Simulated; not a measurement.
## Run report: CuSi$_{12}$O$_{24}$ (charge +1), geometry relaxation (part 1 of 5)

CuSi$_{12}$O$_{24}$ (defect cell, 37 atoms in the cell, total charge +1), computed with DFT PBE, scalar-relativistic, plane waves, PAW, spin-polarised.

The structure derives from a Materials Project entry. It belongs to a series of runs on one base structure; here: Cu interstitial, charge +1, atoms relaxed at the host's cell.

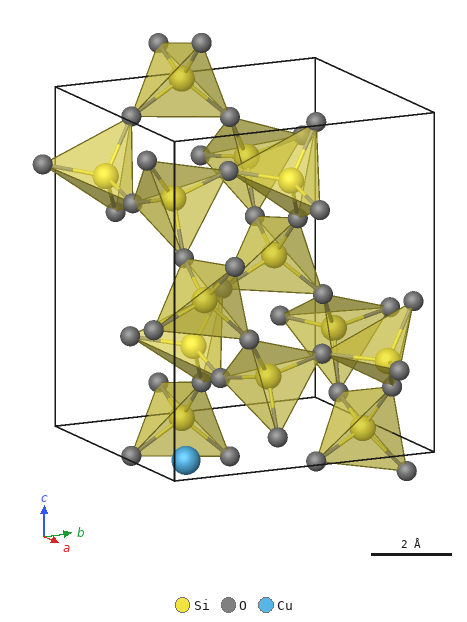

Figure 1. The starting structure (polyhedral view of the cell of the calculation, seen slightly off an axis; polyhedra are completed across the faces of the cell). An atom can appear more than once, as a periodic image.

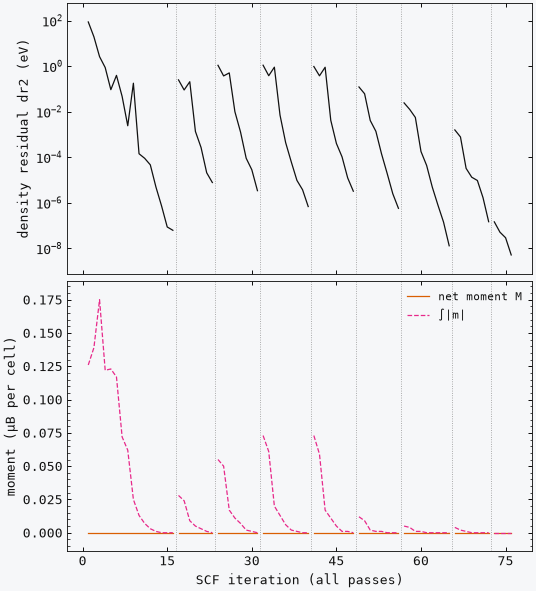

Figure 2. Convergence of the self-consistent field: density residual dr2 and magnetic moment against the SCF iteration. The dotted lines part the SCF passes of the relaxation: geometry steps, rejected trials and re-solves on a re-selected basis. The 9 passes take 4 to 16 iterations each, 76 in all. The net moment stays at 0.0 μB per cell, and ∫|m| falls to zero.

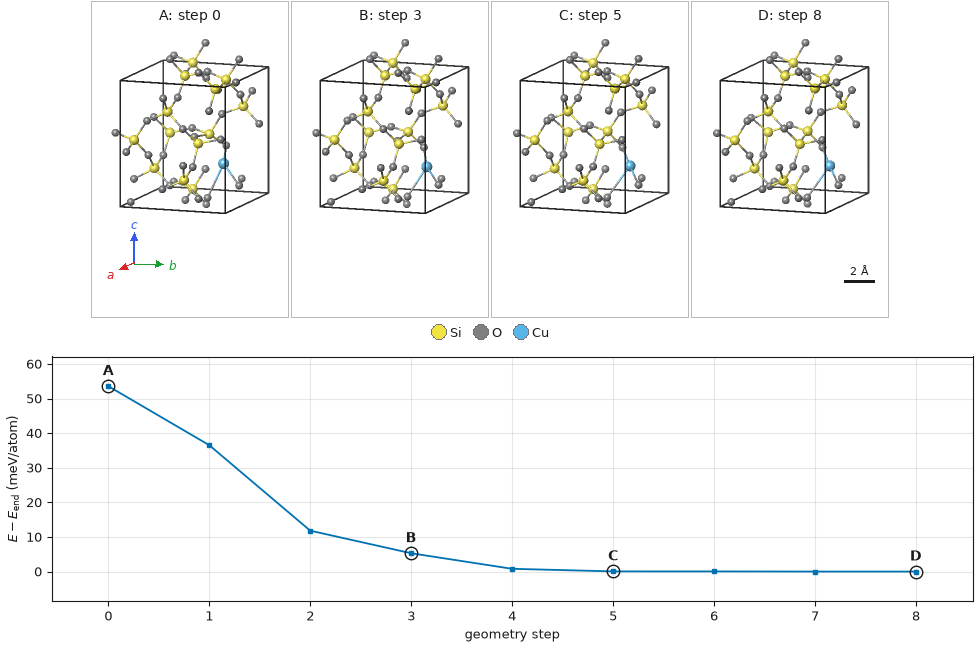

Figure 3. Frames of the relaxation (ball-and-stick view of the cell of the calculation (origin shifted), with bonded neighbours outside it, seen slightly off an axis) above the curves, on which the letters mark them (the first geometry is step 0 here and step 1 in the log).

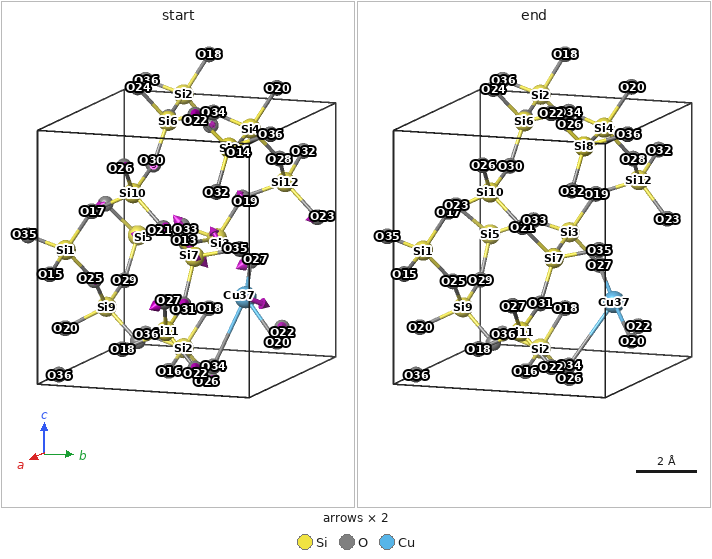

Figure 4. Before (left) and after (right) the relaxation, at one scale (ball-and-stick view of the cell of the calculation (origin shifted), with bonded neighbours outside it, seen slightly off an axis). The pink arrows give the displacements, magnified 2 times. O13 moves most: 0.56 Å. By element the largest moves are O 0.56 Å, Cu 0.51 Å, Si 0.24 Å. The cell stays as it was. Among the contacts that change: O27–Cu37 2.192 → 1.912 Å, O20–Cu37 2.062 → 1.908 Å, Si3–O27 1.757 → 1.688 Å, Si3–O13 1.702 → 1.634 Å. Among the angles that change: O13–Si3–O27 147.1° → 105.7°, O20–Cu37–O27 138.3° → 175.6°, Si3–O27–Cu37 70.7° → 103.4°. The energy falls by 53.6 meV per atom in 8 geometry steps. The largest force component goes from 3 to 0.0095 eV/Å. (Atoms are counted from 1 in the order of the input.)

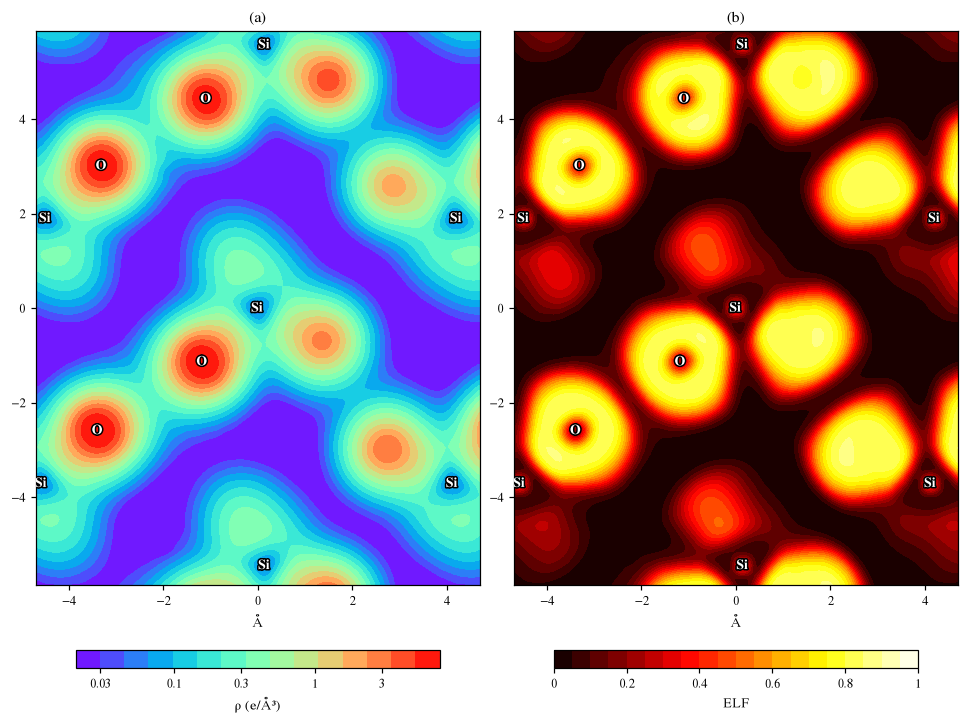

Figure 5. (a) valence charge density (pseudo); (b) ELF on the (110) plane of the calculation cell. Si–O (1.63 Å): ρ at the midpoint is about 1.2 e/Å³; the ELF peaks at about 0.85 between the atoms, which marks a polar covalent bond. Si–O (1.69 Å): ρ is about 1.1 e/Å³ halfway; the ELF peaks at about 0.85 between the atoms (a polar covalent bond). The density dies away to nearly zero in the voids. Core electrons are frozen (PAW), so the fields are smoothed inside the atomic spheres.

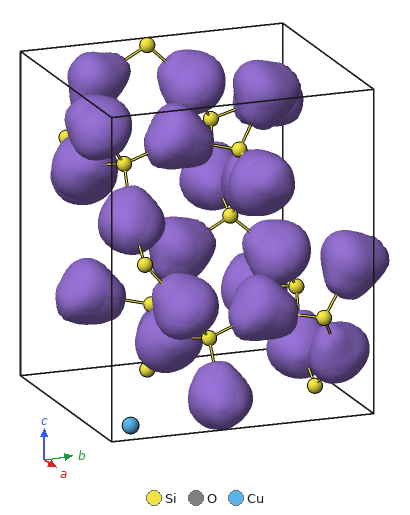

Figure 6. Isosurface of the electron localisation function at 0.75 (purple), seen slightly off an axis. Core shells and regions of very low density are left out. Sticks mark near contacts. The outline is the calculation cell. Values along the shortest contacts: Cu–O (1.91 Å): the ELF is about 0.20 at the midpoint.

The input that produced these results follows, with the program's output.

The input
```yaml
crystal:
  lattice:
    - [-5.0200429311, 0.0, -5.5094745577]
    - [-5.0200429311, 0.0, 5.5094745577]
    - [-1.0e-10, 8.6949694128, 0.0]
  atoms:
    - { symbol: Si, position: [0.3669528463, 0.3634385307, 0.2646839154] }
    - { symbol: Si, position: [0.6291042173, 0.6187288945, 0.772325742] }
    - { symbol: Si, position: [0.8771582449, 0.8772633614, 0.2592835573] }
    - { symbol: Si, position: [0.1237921736, 0.1373775105, 0.7449282247] }
    - { symbol: Si, position: [0.7778660166, 0.4630613678, 0.2327103845] }
    - { symbol: Si, position: [0.0465312234, 0.7155008643, 0.7403095099] }
    - { symbol: Si, position: [0.2884112855, 0.9398610914, 0.2556663852] }
    - { symbol: Si, position: [0.5418564826, 0.2058994914, 0.7410474281] }
    - { symbol: Si, position: [0.0933490788, 0.4440630359, 0.0011656363] }
    - { symbol: Si, position: [0.3580629829, 0.6782255386, 0.503613736] }
    - { symbol: Si, position: [0.5713238862, 0.9215916943, 0.0078839649] }
    - { symbol: Si, position: [0.8447894484, 0.1867108564, 0.4917812463] }
    - { symbol: O, position: [0.0935576561, 0.8228780455, 0.2702140382] }
    - { symbol: O, position: [0.332788136, 0.1457140677, 0.6980560353] }
    - { symbol: O, position: [0.5733512271, 0.3728802455, 0.2026488979] }
    - { symbol: O, position: [0.8392344912, 0.6334549716, 0.7178610028] }
    - { symbol: O, position: [0.3543325332, 0.4810597861, 0.4214241582] }
    - { symbol: O, position: [0.6030494207, 0.7277218739, 0.9314092972] }
    - { symbol: O, position: [0.8525180126, 0.9874962757, 0.4215525992] }
    - { symbol: O, position: [0.0946108765, 0.2494751393, 0.9064207764] }
    - { symbol: O, position: [0.4090534804, 0.8423837584, 0.3832435657] }
    - { symbol: O, position: [0.6073550293, 0.0740127872, 0.8740039685] }
    - { symbol: O, position: [0.8694117519, 0.3476960597, 0.3659080731] }
    - { symbol: O, position: [0.1365768171, 0.6091037635, 0.8811387488] }
    - { symbol: O, position: [0.2476871711, 0.4497885071, 0.1309794783] }
    - { symbol: O, position: [0.5123895222, 0.6983594349, 0.6357949635] }
    - { symbol: O, position: [0.711701783, 0.9700146887, 0.1483631664] }
    - { symbol: O, position: [0.0107917761, 0.2275322085, 0.6133012623] }
    - { symbol: O, position: [0.8927774956, 0.4464955457, 0.0730438982] }
    - { symbol: O, position: [0.1624674212, 0.6934919859, 0.5856524439] }
    - { symbol: O, position: [0.3694592541, 0.9207099714, 0.0809454788] }
    - { symbol: O, position: [0.6558310335, 0.1940785337, 0.5841552266] }
    - { symbol: O, position: [0.7744753, 0.6716670677, 0.2811896421] }
    - { symbol: O, position: [0.0474188589, 0.9300840772, 0.7849460676] }
    - { symbol: O, position: [0.291865799, 0.1546566781, 0.2987965105] }
    - { symbol: O, position: [0.5597322054, 0.4099513394, 0.8075236192] }
    - { symbol: Cu, position: [-0.0216349389, 0.0542376172, 0.0526940171], spin: 2.0 }
  host:
    lattice:
      - [5.0200429311, 0.0, 0.0]
      - [-2.5100214656, 4.3474847064, 0.0]
      - [0.0, 0.0, 5.5094745577]
    atoms:
      - { symbol: Si, position: [0.523474857, 0.523474857, 0.0] }
      - { symbol: Si, position: [0.0, 0.476525143, 0.6666666667] }
      - { symbol: Si, position: [0.476525143, 0.0, 0.3333333333] }
      - { symbol: O, position: [0.2557642109, 0.4144596223, 0.7945742507] }
      - { symbol: O, position: [0.5855403777, 0.8413045886, 0.1279075841] }
      - { symbol: O, position: [0.1586954114, 0.7442357891, 0.4612409174] }
      - { symbol: O, position: [0.4144596223, 0.2557642109, 0.2054257493] }
      - { symbol: O, position: [0.7442357891, 0.1586954114, 0.5387590826] }
      - { symbol: O, position: [0.8413045886, 0.5855403777, 0.8720924159] }
total_charge: 1
basis:
  ecutwfc: 420
  xc_grid: 2
kpoints:
  mp_grid: { grid: [2, 2, 2], shift: [0.5, 0.5, 0.5] }
hamiltonian:
  xc: pbe
scf:
  occupations: { method: gaussian, width: 0.01 }
output:
  forces: true
  stress: false
  eigenvalues: true
  populations: true
  charged_corrections:
    defect_position: [0.0, 0.16666667, 0.16666667]
    epsilon: [[4.5605, 0.0, 0.0], [0.0, 4.5605, 0.0], [0.0, 0.0, 4.7897]]
  write_density: true
  write_potential: true
  elf: true
  volumetric_format: npy
magnetization:
  spin_polarized: true
relax:
  adjacent_minimum: "off"
  f_tol: 0.025
  max_steps: 45
```

Command:
```bash
dft run input.yaml --threads 4 --pin off --max-ram 10240MiB --backend cpu --events-out ev --progress --plain --runs-dir out
```

The program's output
```
Engine: dft, aarch64-unknown-linux-gnu
Pseudopotentials: kind: paw
Pseudopotential: Si, paw, valence charge 4, recommended cutoff 420 eV (normal), Si.paw
Pseudopotential: O, paw, valence charge 6, recommended cutoff 420 eV (normal), O.paw
Pseudopotential: Cu, paw, valence charge 19, recommended cutoff 420 eV (normal), Cu.paw
Functional definition: PBE
  parameter kappa = 0.804
  parameter beta = 0.06672455060314922
  exchange = pbe_x(kappa = kappa, mu = beta*pi^2/3)
  correlation = pbe_c(beta = beta)
Crystal: 37 atoms, lattice volume = 480.967 Å³
Basis set: ecut = 420 eV, 9411 PW (Γ), exchange–correlation on 100×100×120 points (8 copies of the dense FFT grid, shifted against one another)
Bands: 143, of which v1, the nominal top of the filled ones, is band 105 counted from 1 (104 counted from 0)
Symmetry: 1 space group operations
Space group: P1 (ITA 1), of the structure as read, at distance tolerance 7.8e-5 Å
Magnetic group: BNS 1.1 (UNI 1), of the structure as read, at distance tolerance 7.8e-5 Å
k-points: 4 of 8 (time reversal used)
Non-local potential: Si, projectors of the file, l = 0: 2, l = 1: 2, l = 2: 2
Non-local potential: O, projectors of the file, l = 0: 2, l = 1: 2, l = 2: 1
Non-local potential: Cu, projectors of the file, l = 0: 3, l = 1: 2, l = 2: 3, l = 3: 1
PAW form: soft (Blöchl's): semilocal exchange-correlation on the pseudo side does not see the compensation charge
PAW one-centre angular grid: Si, 110 points (default); XC on 64 Gauss nodes
PAW one-centre angular grid: O, 110 points (default); XC on 64 Gauss nodes
PAW one-centre angular grid: Cu, 590 points (default); XC on 64 Gauss nodes
Initial density: superposition of atomic densities (chi_scale 0.1, normalization cell, long waves kept (reshape's long-wave potential 0.76 eV rms))
Starting moments: Σ|m| = 2 μB on 1 of 37 sites
Initial wavefunctions: pseudopotential atomic-orbital guess
Functional: x = pbe(κ = 0.804, μ = 0.2195149727645171), c = pbe(β = 0.06672455060314922)
```

The PBE relaxation behind this (37 atoms in its input) took 6.2 min (wall time) on 4 threads of Arm Neoverse V2, with a peak memory of 1.7 GiB. The machine was shared, so the time is rough. The program was a development build.
